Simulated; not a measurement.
System: a (001) slab cut from HgBr (I4/mmm), unrelaxed, of composition Hg₂Br (not the bulk's), ended by Hg planes, 6 atoms in the cell.

```xyz
6
Lattice="4.6503 0.0000 0.0000 0.0000 4.6503 0.0000 0.0000 0.0000 23.2454" Properties=species:S:1:pos:R:3 pbc="T T T"
Hg    2.3252    2.3252    7.5000
Hg    2.3252    2.3252   10.1048
Br    0.0000    0.0000   10.5461
Br    2.3252    2.3252   12.6994
Hg    0.0000    0.0000   13.1407
Hg    0.0000    0.0000   15.7454
```

DFT PBE+D3(BJ), scalar-relativistic, plane waves, PAW, no spin polarisation, 6×6×1 k mesh, 420 eV cutoff.

What does the potential across the slab give for the work function?

The work function is 4.35 eV, the same on both faces. The two vacuum levels agree, so the slab has no net dipole along its normal. The outermost atoms are 8.2 Å apart, which leaves 15.0 Å of vacuum in a cell 23.2 Å high.

The atoms aren't at rest in this cell (largest force 1.3 eV/Å), so the relaxed material can differ. Spin-orbit coupling is left out, which matters for Hg.

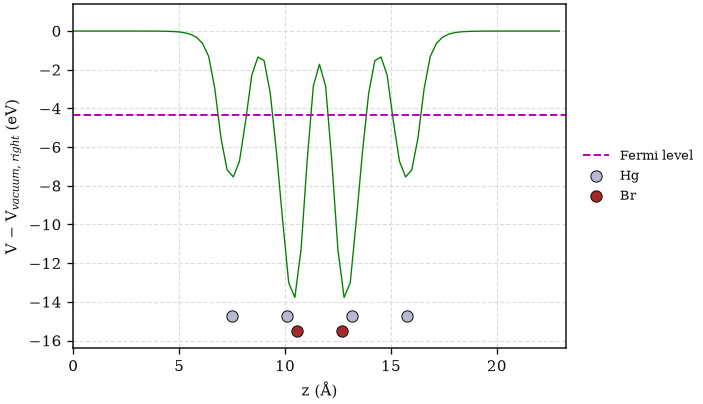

Plane-averaged electrostatic potential energy of an electron across the slab; circles at the bottom mark the heights of the atoms.

Run time: the PBE+D3(BJ) single point behind this (6 atoms in its input) took 24 s of wall time on one thread (processor not recorded). The program was a development build.
